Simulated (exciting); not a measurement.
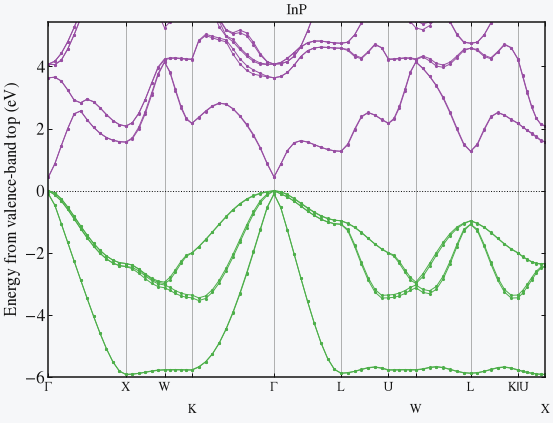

Band structure. Energies are counted from the top of the valence band.

System: zincblende InP, space group F-43m, 2 atoms in the primitive cell; cubic a = 5.861 Å.

Computed with exciting sodium: LDA, all-electron LAPW+lo, shipped species files, valence relativity iora*, spin-orbit coupling, no magnetisation, 6×6×6 k mesh, Fermi-Dirac smearing of 0.05 eV.

Metal, semiconductor or insulator, and what is the gap?

Answer. A semiconductor. The gap along this path is 0.44 eV and direct: both edges lie at Γ.

How much do the top valence band and the lowest conduction band disperse along the path?

Answer. The top valence band spans 2.9 eV and the lowest conduction band 3.7 eV.

LDA, GGA and most meta-GGA functionals understate gaps.

The LDA band structure with spin-orbit coupling behind this (2 atoms in its input) took 2.8 min (wall time) on one thread of Arm Neoverse V1. Command: `OMP_NUM_THREADS=1 exciting_smp`. The host was shared, so the time is rough.
